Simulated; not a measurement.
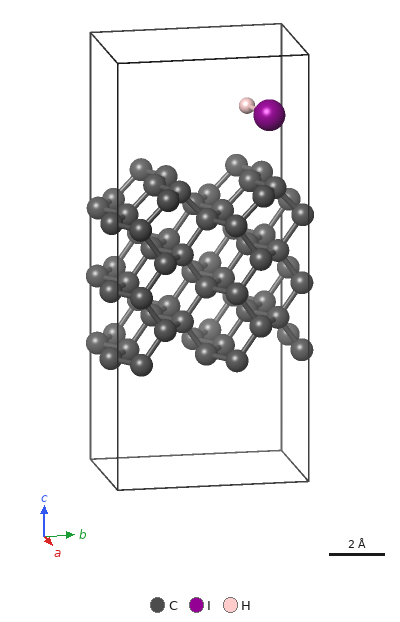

*The input geometry (ball-and-stick view of the cell of the calculation, with the vacuum cut short, seen slightly off an axis). An atom can appear more than once, as a periodic image.*

Near neighbours in the periodic cell (some may lie outside the picture): C has 3 C at 1.43 to 1.54 Å; C has 4 C at 1.48 to 1.59 Å; I has 1 H at 1.73 Å; H has 1 I at 1.73 Å.

**Geometry relaxation of C48HI (part 1 of 5)**

System: C48HI (slab, 50 atoms in the cell).
Method: DFT PBE+D3(BJ), scalar-relativistic, plane waves, PAW, no spin polarisation.

The structure derives from an entry of the Crystallography Open Database. The input holds or restrains some coordinates. Forces given for the steps count only the free coordinates. It belongs to a series of runs on one base structure; here: 1 HI a cell, flat, over a bridge C-C site.

## The input
```yaml
crystal:
  lattice:
    - [5.0301999808, 0.0, 0.0]
    - [0.0, 7.1137770343, 0.0]
    - [0.0, 0.0, 24.287749976]
  atoms:
    - { symbol: C, position: [0.25, 0.5, 0.3293841549] }
    - { symbol: C, position: [0.25, 0.0, 0.3293841549] }
    - { symbol: C, position: [0.75, 0.5, 0.3293841549] }
    - { symbol: C, position: [0.75, 0.0, 0.3293841549] }
    - { symbol: C, position: [0.5, 0.625, 0.3293841549] }
    - { symbol: C, position: [0.5, 0.125, 0.3293841549] }
    - { symbol: C, position: [0.0, 0.625, 0.3293841549] }
    - { symbol: C, position: [0.0, 0.125, 0.3293841549] }
    - { symbol: C, position: [0.5, 0.75, 0.3811612852] }
    - { symbol: C, position: [0.5, 0.25, 0.3811612852] }
    - { symbol: C, position: [0.0, 0.75, 0.3811612852] }
    - { symbol: C, position: [0.0, 0.25, 0.3811612852] }
    - { symbol: C, position: [0.75, 0.875, 0.3811612852] }
    - { symbol: C, position: [0.75, 0.375, 0.3811612852] }
    - { symbol: C, position: [0.25, 0.875, 0.3811612852] }
    - { symbol: C, position: [0.25, 0.375, 0.3811612852] }
    - { symbol: C, position: [0.75, 0.0, 0.4329384155] }
    - { symbol: C, position: [0.75, 0.5, 0.4329384155] }
    - { symbol: C, position: [0.25, 0.0, 0.4329384155] }
    - { symbol: C, position: [0.25, 0.5, 0.4329384155] }
    - { symbol: C, position: [0.0, 0.125, 0.4329384155] }
    - { symbol: C, position: [0.0, 0.625, 0.4329384155] }
    - { symbol: C, position: [0.5, 0.125, 0.4329384155] }
    - { symbol: C, position: [0.5, 0.625, 0.4329384155] }
    - { symbol: C, position: [0.0, 0.2505611699, 0.4844442236] }
    - { symbol: C, position: [0.0, 0.7505611699, 0.4844442236] }
    - { symbol: C, position: [0.5, 0.2505611699, 0.4844442236] }
    - { symbol: C, position: [0.5, 0.7505611699, 0.4844442236] }
    - { symbol: C, position: [0.25, 0.3744388301, 0.4844442236] }
    - { symbol: C, position: [0.25, 0.8744388301, 0.4844442236] }
    - { symbol: C, position: [0.75, 0.3744388301, 0.4844442236] }
    - { symbol: C, position: [0.75, 0.8744388301, 0.4844442236] }
    - { symbol: C, position: [0.25, 0.504618079, 0.5378363018] }
    - { symbol: C, position: [0.25, 0.004618079, 0.5378363018] }
    - { symbol: C, position: [0.75, 0.504618079, 0.5378363018] }
    - { symbol: C, position: [0.75, 0.004618079, 0.5378363018] }
    - { symbol: C, position: [0.5, 0.620381921, 0.5378363018] }
    - { symbol: C, position: [0.5, 0.120381921, 0.5378363018] }
    - { symbol: C, position: [0.0, 0.620381921, 0.5378363018] }
    - { symbol: C, position: [0.0, 0.120381921, 0.5378363018] }
    - { symbol: C, position: [0.5, 0.7646741117, 0.5816870491] }
    - { symbol: C, position: [0.5, 0.2646741117, 0.5816870491] }
    - { symbol: C, position: [0.0, 0.7646741117, 0.5816870491] }
    - { symbol: C, position: [0.0, 0.2646741117, 0.5816870491] }
    - { symbol: C, position: [0.75, 0.8603258883, 0.5816870491] }
    - { symbol: C, position: [0.75, 0.3603258883, 0.5816870491] }
    - { symbol: C, position: [0.25, 0.8603258883, 0.5816870491] }
    - { symbol: C, position: [0.25, 0.3603258883, 0.5816870491] }
    - { symbol: I, position: [0.875, 0.8125, 0.7002653448] }
    - { symbol: H, position: [0.5468825981, 0.7417147079, 0.7002653448] }
basis:
  ecutwfc: 420
kpoints:
  mp_grid: { grid: [3, 2, 1] }
hamiltonian:
  xc: pbe
  dispersion: d3bj
scf:
  occupations: { method: gaussian, width: 0.05 }
output:
  forces: true
  eigenvalues: true
  write_density: true
  write_potential: true
  elf: true
  volumetric_format: npy
relax:
  adjacent_minimum: "off"
  f_tol: 0.04
  max_steps: 100
  constraints:
    - { sites: [0, 1, 2, 3, 4, 5, 6, 7, 8, 9, 10, 11, 12, 13, 14, 15, 16, 17, 18, 19, 20, 21, 22, 23] }
efield:
  axis: 3
  dipole_correction: true
  ramp_width: 0.04
```

Run on 4 threads of Intel Xeon (Granite Rapids), 32 GiB of memory available, shared host.

Run as:
```bash
dft run input.yaml --threads 4 --pin off --max-ram 10240MiB --backend cpu --events-out ev --progress --plain --runs-dir out
```

## Log
```
Engine: dft, x86_64-unknown-linux-gnu
Pseudopotentials: kind: paw
Pseudopotential: C, paw, valence charge 4, recommended cutoff 420 eV (normal), C.paw
Pseudopotential: I, paw, valence charge 17, recommended cutoff 420 eV (normal), I.paw
Pseudopotential: H, paw, valence charge 1, recommended cutoff 420 eV (normal), H.paw
Functional definition: PBE
  parameter kappa = 0.804
  parameter beta = 0.06672455060314922
  exchange = pbe_x(kappa = kappa, mu = beta*pi^2/3)
  correlation = pbe_c(beta = beta)
Crystal: 50 atoms, lattice volume = 869.106 Å³
Basis set: ecut = 420 eV, 17007 PW (Γ), exchange–correlation on 72×96×360 points (8 copies of the dense FFT grid, shifted against one another)
Bands: 155, of which v1, the nominal top of the filled ones, is band 105 counted from 1 (104 counted from 0)
Symmetry: 1 space group operations
Space group: P1 (ITA 1), of the structure as read, at distance tolerance 9.5e-5 Å
k-points: 4 of 6 (time reversal used)
Non-local potential: C, projectors of the file, l = 0: 2, l = 1: 2, l = 2: 1
Non-local potential: I, projectors of the file, l = 0: 2, l = 1: 2, l = 2: 2, l = 3: 2
Non-local potential: H, projectors of the file, l = 0: 2, l = 1: 1
PAW form: soft (Blöchl's): semilocal exchange-correlation on the pseudo side does not see the compensation charge
PAW one-centre angular grid: C, 110 points (default); XC on 64 Gauss nodes
PAW one-centre angular grid: I, 590 points (default); XC on 64 Gauss nodes
PAW one-centre angular grid: H, 110 points (default); XC on 64 Gauss nodes
Initial density: superposition of atomic densities (neutral atoms: chi_scale 0, normalization atom), corrected by the library's trained network
Initial wavefunctions: pseudopotential atomic-orbital guess
Functional: x = pbe(κ = 0.804, μ = 0.2195149727645171), c = pbe(β = 0.06672455060314922)
SCF iter   1: F=—  HF=-19548.216518 eV  |F-HF|=—  |Δ(HF+E_count)|=         —  Δρ=1.13e-2  dr2=4.55e0  ethr=1.77e-3  p=0.042 e·Å  D=8.64e-3 V/Å  ΔV_dip=-0.21 eV  dr2_dipole=2.04e-1  V_vac-E_F(+/−)=5.01/5.22 eV  ⟨swp⟩=12.0  Hψ=4410  notcnv=0  defer=113
efield: sawtooth ramp at fractional position 0.9948 (placed from the atoms, in the widest stretch of the axis that holds none; the zero of the levels goes with the place), width 0.0400; the density the first Hamiltonian is built on has a dipole p = 0.042 e·Å; the dipole correction subtracts the counter field D = 8.64e-3 V/Å, which shifts the + side's vacuum level by -0.21 eV against the − side's; the planar-averaged density in the ramp window peaks in size at 1.8e-5 e/Å³
preconditioner: auto → LDOS  [insulator: Δε(μ)=0.136 eV  Ē_g=14.924 eV  σ=0.050 eV  W_gap=0.69  n_scr=134 (ndim 8)  ℏωp=17.8 eV  f_vac=0.560  D(μ)=13.31/eV (n_scr^D=72)  ε∞_Penn≈2.4  β→1.0]
SCF iter   2: F=—  HF=-19547.726371 eV  |F-HF|=—  |Δ(HF+E_count)|=   4.90e-1  Δρ=5.89e-3  dr2=7.26e-1  ethr=1.77e-3  p=0.120 e·Å  D=2.51e-2 V/Å  ΔV_dip=-0.61 eV  dr2_dipole=1.52e-1  V_vac-E_F(+/−)=5.06/5.67 eV  ⟨swp⟩=2.0  Hψ=879  notcnv=0  defer=164
SCF iter   3: F=—  HF=-19547.652863 eV  |F-HF|=—  |Δ(HF+E_count)|=   7.35e-2  Δρ=3.01e-3  dr2=1.79e-1  ethr=3.46e-4  p=0.144 e·Å  D=3.00e-2 V/Å  ΔV_dip=-0.73 eV  dr2_dipole=6.09e-3  V_vac-E_F(+/−)=5.03/5.76 eV  ⟨swp⟩=2.0  Hψ=781  notcnv=0  defer=165
SCF iter   4: F=—  HF=-19547.633994 eV  |F-HF|=—  |Δ(HF+E_count)|=   1.89e-2  Δρ=2.03e-3  dr2=8.56e-2  ethr=8.52e-5  p=0.165 e·Å  D=3.43e-2 V/Å  ΔV_dip=-0.83 eV  dr2_dipole=2.67e-4  V_vac-E_F(+/−)=5.02/5.85 eV  ⟨swp⟩=2.0  Hψ=812  notcnv=0  defer=165
SCF iter   5: F=—  HF=-19547.619262 eV  |F-HF|=—  |Δ(HF+E_count)|=   1.47e-2  Δρ=8.51e-4  dr2=1.77e-2  ethr=4.08e-5  p=0.176 e·Å  D=3.67e-2 V/Å  ΔV_dip=-0.89 eV  dr2_dipole=4.35e-3  V_vac-E_F(+/−)=5.04/5.93 eV  ⟨swp⟩=2.2  Hψ=858  notcnv=0  defer=164
SCF iter   6: F=—  HF=-19547.618482 eV  |F-HF|=—  |Δ(HF+E_count)|=   7.80e-4  Δρ=3.18e-4  dr2=3.74e-3  ethr=8.43e-6  p=0.185 e·Å  D=3.85e-2 V/Å  ΔV_dip=-0.94 eV  dr2_dipole=1.24e-3  V_vac-E_F(+/−)=5.03/5.96 eV  ⟨swp⟩=2.0  Hψ=903  notcnv=0  defer=164
SCF iter   7: F=—  HF=-19547.618451 eV  |F-HF|=—  |Δ(HF+E_count)|=   3.10e-5  Δρ=1.51e-4  dr2=4.78e-4  ethr=1.78e-6  p=0.187 e·Å  D=3.88e-2 V/Å  ΔV_dip=-0.94 eV  dr2_dipole=6.26e-5  V_vac-E_F(+/−)=5.03/5.97 eV  ⟨swp⟩=2.0  Hψ=867  notcnv=0  defer=164
SCF iter   8: F=-19547.618448 eV  HF=-19547.618442 eV  |F-HF|=5.76e-6  |Δ(HF+E_count)|=   8.62e-6  Δρ=4.58e-5  dr2=2.05e-5  ethr=1.90e-8  p=0.186 e·Å  D=3.88e-2 V/Å  ΔV_dip=-0.94 eV  dr2_dipole=3.61e-7  V_vac-E_F(+/−)=5.03/5.97 eV  ⟨swp⟩=36.0  Hψ=9131  notcnv=0
SCF 1 converged in 8 iterations: F = -19547.618448 eV  dr2 = 2.05e-5
  greatest PAW one-centre occupation: 0.999 electrons in one spin orbital (limit 2), on the I atom at site 48 (counted from 0), in its partial waves of l = 2
relax step   1: F+E_penalty+E_count = -19547.61844767 eV  Δ(F+E_penalty+E_count) = +0.000e0 eV  max|allowed force component| = 1.297e0 eV/Å  Δτ_max = 0.0000 Å  (8 SCF iters, dr2 threshold 4.00e-5 eV, accepted)
Initial density: handed on by an earlier stage of this run
Initial wavefunctions: those handed on with the density
iter 1 solved again at ethr=4.28e-5 eV; its pass at ethr=3.10e-3 eV (dr2=8.99e-2 eV) is discarded
SCF iter   1: F=—  HF=-19547.922215 eV  |F-HF|=—  |Δ(HF+E_count)|=         —  Δρ=3.19e-3  dr2=9.33e-2  ethr=4.28e-5  p=0.186 e·Å  D=3.88e-2 V/Å  ΔV_dip=-0.94 eV  dr2_dipole=1.85e-2  V_vac-E_F(+/−)=5.03/5.97 eV  ⟨swp⟩=2.0  Hψ=2461  notcnv=0  defer=137
efield: sawtooth ramp at fractional position 0.9948 (handed on by an earlier solve), width 0.0400; the density the first Hamiltonian is built on has a dipole p = 0.186 e·Å; the dipole correction subtracts the counter field D = 3.88e-2 V/Å, which shifts the + side's vacuum level by -0.94 eV against the − side's; the planar-averaged density in the ramp window peaks in size at 2.6e-6 e/Å³
preconditioner: auto → LDOS  [insulator: Δε(μ)=0.123 eV  Ē_g=15.055 eV  σ=0.050 eV  W_gap=0.69  n_scr=134 (ndim 8)  ℏωp=17.8 eV  f_vac=0.560  D(μ)=12.80/eV (n_scr^D=72)  ε∞_Penn≈2.4  β→1.0]
SCF iter   2: F=—  HF=-19547.919874 eV  |F-HF|=—  |Δ(HF+E_count)|=   2.34e-3  Δρ=1.86e-3  dr2=6.33e-2  ethr=4.28e-5  p=0.160 e·Å  D=3.33e-2 V/Å  ΔV_dip=-0.81 eV  dr2_dipole=6.71e-3  V_vac-E_F(+/−)=5.16/5.97 eV  ⟨swp⟩=3.0  Hψ=1189  notcnv=0  defer=137
SCF iter   3: F=—  HF=-19547.907287 eV  |F-HF|=—  |Δ(HF+E_count)|=   1.26e-2  Δρ=5.46e-4  dr2=5.31e-3  ethr=3.02e-5  p=0.160 e·Å  D=3.34e-2 V/Å  ΔV_dip=-0.81 eV  dr2_dipole=1.86e-4  V_vac-E_F(+/−)=5.16/5.97 eV  ⟨swp⟩=2.8  Hψ=1207  notcnv=0  defer=136
SCF iter   4: F=—  HF=-19547.906262 eV  |F-HF|=—  |Δ(HF+E_count)|=   1.02e-3  Δρ=1.32e-4  dr2=3.22e-4  ethr=2.53e-6  p=0.159 e·Å  D=3.32e-2 V/Å  ΔV_dip=-0.81 eV  dr2_dipole=3.39e-5  V_vac-E_F(+/−)=5.16/5.97 eV  ⟨swp⟩=2.5  Hψ=924  notcnv=0  defer=136
SCF iter   5: F=—  HF=-19547.906262 eV  |F-HF|=—  |Δ(HF+E_count)|=   9.29e-8  Δρ=8.36e-5  dr2=1.34e-4  ethr=1.53e-7  p=0.159 e·Å  D=3.31e-2 V/Å  ΔV_dip=-0.80 eV  dr2_dipole=1.15e-5  V_vac-E_F(+/−)=5.17/5.97 eV  ⟨swp⟩=2.2  Hψ=877  notcnv=0  defer=136
SCF iter   6: F=-19547.906237 eV  HF=-19547.906261 eV  |F-HF|=2.32e-5  |Δ(HF+E_count)|=   1.44e-6  Δρ=4.15e-5  dr2=3.63e-5  ethr=4.76e-8  p=0.159 e·Å  D=3.31e-2 V/Å  ΔV_dip=-0.80 eV  dr2_dipole=1.32e-6  V_vac-E_F(+/−)=5.17/5.97 eV  ⟨swp⟩=28.0  Hψ=7405  notcnv=0
SCF 2 converged in 6 iterations: F = -19547.906237 eV  dr2 = 3.63e-5
[... from here on the iterations of each SCF are left out, up to the last one ...]
relax step   2: F+E_penalty+E_count = -19547.90623737 eV  Δ(F+E_penalty+E_count) = -2.878e-1 eV  max|allowed force component| = 8.359e-1 eV/Å  Δτ_max = 0.1928 Å  (6 SCF iters, dr2 threshold 1.00e-4 eV, accepted)
[... from here on the SCF iterations and repeated set-up lines of each step are left out, up to the last step ...]
SCF 3 converged in 5 iterations: F = -19548.027927 eV  dr2 = 4.15e-5
relax step   3: F+E_penalty+E_count = -19548.02792742 eV  Δ(F+E_penalty+E_count) = -1.217e-1 eV  max|allowed force component| = 4.535e-1 eV/Å  Δτ_max = 0.1946 Å  (5 SCF iters, dr2 threshold 4.37e-5 eV, accepted)
SCF 4 converged in 6 iterations: F = -19548.100612 eV  dr2 = 4.83e-6
relax step   4: F+E_penalty+E_count = -19548.10061239 eV  Δ(F+E_penalty+E_count) = -7.268e-2 eV  max|allowed force component| = 2.021e-1 eV/Å  Δτ_max = 0.2000 Å  (6 SCF iters, dr2 threshold 6.05e-5 eV, accepted)
SCF 5 converged in 6 iterations: F = -19548.133910 eV  dr2 = 1.41e-6
relax step   5: F+E_penalty+E_count = -19548.13391015 eV  Δ(F+E_penalty+E_count) = -3.330e-2 eV  max|allowed force component| = 2.006e-1 eV/Å  Δτ_max = 0.1930 Å  (6 SCF iters, dr2 threshold 8.12e-6 eV, accepted)
SCF 6 converged in 6 iterations: F = -19548.146656 eV  dr2 = 9.48e-7
relax step   6: F+E_penalty+E_count = -19548.14665618 eV  Δ(F+E_penalty+E_count) = -1.275e-2 eV  max|allowed force component| = 1.105e-1 eV/Å  Δτ_max = 0.1808 Å  (6 SCF iters, dr2 threshold 8.00e-6 eV, accepted)
SCF 7 converged in 5 iterations: F = -19548.148731 eV  dr2 = 1.01e-6
relax step   7: F+E_penalty+E_count = -19548.14873096 eV  Δ(F+E_penalty+E_count) = -2.075e-3 eV  max|allowed force component| = 5.658e-2 eV/Å  Δτ_max = 0.0417 Å  (5 SCF iters, dr2 threshold 3.70e-6 eV, accepted)
SCF 8 converged in 6 iterations: F = -19548.149818 eV  dr2 = 8.01e-8
relax step   8: F+E_penalty+E_count = -19548.14981758 eV  Δ(F+E_penalty+E_count) = -1.087e-3 eV  max|allowed force component| = 2.747e-2 eV/Å  Δτ_max = 0.0331 Å  (6 SCF iters, accepted)
SCF 9 converged in 8 iterations: F = -19548.150729 eV  dr2 = 3.86e-8
relax step   9: F+E_penalty+E_count = -19548.15072915 eV  Δ(F+E_penalty+E_count) = -9.116e-4 eV  max|allowed force component| = 9.887e-2 eV/Å  Δτ_max = 0.1277 Å  (8 SCF iters, accepted)
SCF 10 converged in 5 iterations: F = -19548.152354 eV  dr2 = 2.28e-6
relax step  10: F+E_penalty+E_count = -19548.15235367 eV  Δ(F+E_penalty+E_count) = -1.625e-3 eV  max|allowed force component| = 5.107e-2 eV/Å  Δτ_max = 0.0768 Å  (5 SCF iters, dr2 threshold 2.30e-6 eV, accepted)
SCF 11 converged in 8 iterations: F = -19548.156913 eV  dr2 = 3.32e-8
relax step  11: F+E_penalty+E_count = -19548.15691288 eV  Δ(F+E_penalty+E_count) = -4.559e-3 eV  max|allowed force component| = 2.482e-2 eV/Å  Δτ_max = 0.1953 Å  (8 SCF iters, accepted)
SCF 12 converged in 8 iterations: F = -19548.163457 eV  dr2 = 1.91e-8
relax step  12: F+E_penalty+E_count = -19548.16345731 eV  Δ(F+E_penalty+E_count) = -6.544e-3 eV  max|allowed force component| = 6.445e-2 eV/Å  Δτ_max = 0.1950 Å  (8 SCF iters, accepted)
SCF 13 converged in 8 iterations: F = -19548.172350 eV  dr2 = 1.86e-8
relax step  13: F+E_penalty+E_count = -19548.17234974 eV  Δ(F+E_penalty+E_count) = -8.892e-3 eV  max|allowed force component| = 1.029e-1 eV/Å  Δτ_max = 0.1950 Å  (8 SCF iters, accepted)
SCF 14 converged in 6 iterations: F = -19548.183959 eV  dr2 = 9.27e-7
relax step  14: F+E_penalty+E_count = -19548.18395918 eV  Δ(F+E_penalty+E_count) = -1.161e-2 eV  max|allowed force component| = 1.386e-1 eV/Å  Δτ_max = 0.1996 Å  (6 SCF iters, dr2 threshold 1.06e-5 eV, accepted)
SCF 15 converged in 6 iterations: F = -19548.198377 eV  dr2 = 1.04e-6
relax step  15: F+E_penalty+E_count = -19548.19837688 eV  Δ(F+E_penalty+E_count) = -1.442e-2 eV  max|allowed force component| = 1.446e-1 eV/Å  Δτ_max = 0.1965 Å  (6 SCF iters, dr2 threshold 1.92e-5 eV, accepted)
SCF 16 converged in 6 iterations: F = -19548.215186 eV  dr2 = 1.23e-6
relax step  16: F+E_penalty+E_count = -19548.21518585 eV  Δ(F+E_penalty+E_count) = -1.681e-2 eV  max|allowed force component| = 1.343e-1 eV/Å  Δτ_max = 0.1952 Å  (6 SCF iters, dr2 threshold 2.09e-5 eV, accepted)
SCF 17 converged in 6 iterations: F = -19548.233721 eV  dr2 = 1.40e-6
relax step  17: F+E_penalty+E_count = -19548.23372094 eV  Δ(F+E_penalty+E_count) = -1.854e-2 eV  max|allowed force component| = 1.139e-1 eV/Å  Δτ_max = 0.1944 Å  (6 SCF iters, dr2 threshold 1.55e-5 eV, accepted)
SCF 18 converged in 6 iterations: F = -19548.253146 eV  dr2 = 1.75e-6
relax step  18: F+E_penalty+E_count = -19548.25314561 eV  Δ(F+E_penalty+E_count) = -1.942e-2 eV  max|allowed force component| = 1.620e-1 eV/Å  Δτ_max = 0.1938 Å  (6 SCF iters, dr2 threshold 9.34e-6 eV, accepted)
SCF 19 converged in 6 iterations: F = -19548.279829 eV  dr2 = 1.13e-5
relax step  19: F+E_penalty+E_count = -19548.27982886 eV  Δ(F+E_penalty+E_count) = -2.668e-2 eV  max|allowed force component| = 2.129e-1 eV/Å  Δτ_max = 0.1979 Å  (6 SCF iters, dr2 threshold 1.89e-5 eV, accepted)
SCF 20 converged in 6 iterations: F = -19548.318244 eV  dr2 = 2.20e-5
relax step  20: F+E_penalty+E_count = -19548.31824403 eV  Δ(F+E_penalty+E_count) = -3.842e-2 eV  max|allowed force component| = 3.761e-1 eV/Å  Δτ_max = 0.1942 Å  (6 SCF iters, dr2 threshold 4.53e-5 eV, accepted)
SCF 21 converged in 6 iterations: F = -19548.391276 eV  dr2 = 8.05e-5
relax step  21: F+E_penalty+E_count = -19548.39127554 eV  Δ(F+E_penalty+E_count) = -7.303e-2 eV  max|allowed force component| = 7.038e-1 eV/Å  Δτ_max = 0.1948 Å  (6 SCF iters, dr2 threshold 1.00e-4 eV, accepted)
SCF 22 converged in 7 iterations: F = -19548.511633 eV  dr2 = 9.39e-6
relax step  22: F+E_penalty+E_count = -19548.51163332 eV  Δ(F+E_penalty+E_count) = -1.204e-1 eV  max|allowed force component| = 1.035e0 eV/Å  Δτ_max = 0.1941 Å  (7 SCF iters, dr2 threshold 1.00e-4 eV, accepted)
SCF 23 converged in 7 iterations: F = -19548.722197 eV  dr2 = 1.16e-5
relax step  23: F+E_penalty+E_count = -19548.72219700 eV  Δ(F+E_penalty+E_count) = -2.106e-1 eV  max|allowed force component| = 1.532e0 eV/Å  Δτ_max = 0.1949 Å  (7 SCF iters, dr2 threshold 1.00e-4 eV, accepted)
SCF 24 converged in 6 iterations: F = -19549.083182 eV  dr2 = 2.34e-5
relax step  24: F+E_penalty+E_count = -19549.08318150 eV  Δ(F+E_penalty+E_count) = -3.610e-1 eV  max|allowed force component| = 2.028e0 eV/Å  Δτ_max = 0.1946 Å  (6 SCF iters, dr2 threshold 1.00e-4 eV, accepted)
SCF 25 converged in 7 iterations: F = -19549.529395 eV  dr2 = 5.28e-5
relax step  25: F+E_penalty+E_count = -19549.52939514 eV  Δ(F+E_penalty+E_count) = -4.462e-1 eV  max|allowed force component| = 1.796e0 eV/Å  Δτ_max = 0.1947 Å  (7 SCF iters, dr2 threshold 1.00e-4 eV, accepted)
SCF 26 converged in 8 iterations: F = -19549.458149 eV  dr2 = 1.45e-5
relax step  26: F+E_penalty+E_count = -19549.45814856 eV  Δ(F+E_penalty+E_count) = +7.125e-2 eV  max|allowed force component| = 5.531e0 eV/Å  Δτ_max = 0.1948 Å  (8 SCF iters, dr2 threshold 1.00e-4 eV, rejected (line search))
SCF 27 converged in 10 iterations: F = -19549.791594 eV  dr2 = 4.06e-8
relax step  27: F+E_penalty+E_count = -19549.79159434 eV  Δ(F+E_penalty+E_count) = -2.622e-1 eV  max|allowed force component| = 7.817e-1 eV/Å  Δτ_max = 0.0935 Å  (10 SCF iters, accepted)
SCF 28 converged in 7 iterations: F = -19549.877173 eV  dr2 = 7.71e-5
relax step  28: F+E_penalty+E_count = -19549.87717265 eV  Δ(F+E_penalty+E_count) = -8.558e-2 eV  max|allowed force component| = 5.376e-1 eV/Å  Δτ_max = 0.0973 Å  (7 SCF iters, dr2 threshold 1.00e-4 eV, accepted)
SCF 29 converged in 8 iterations: F = -19549.876359 eV  dr2 = 1.25e-5
relax step  29: F+E_penalty+E_count = -19549.87635850 eV  Δ(F+E_penalty+E_count) = +8.142e-4 eV  max|allowed force component| = 3.456e-1 eV/Å  Δτ_max = 0.1462 Å  (8 SCF iters, dr2 threshold 5.48e-5 eV, rejected (line search))
SCF 30 converged in 12 iterations: F = -19549.901930 eV  dr2 = 2.86e-8
relax step  30: F+E_penalty+E_count = -19549.90192980 eV  Δ(F+E_penalty+E_count) = -2.476e-2 eV  max|allowed force component| = 7.401e-2 eV/Å  Δτ_max = 0.0726 Å  (12 SCF iters, accepted)
SCF 31 converged in 10 iterations: F = -19549.903267 eV  dr2 = 4.34e-8
```

Time and hardware: the PBE+D3(BJ) relaxation behind this (50 atoms in its input) took 6.1 min on 4 threads of Intel Xeon 6975P-C (Granite Rapids). The machine was shared, so the time is rough. The program was a development build.
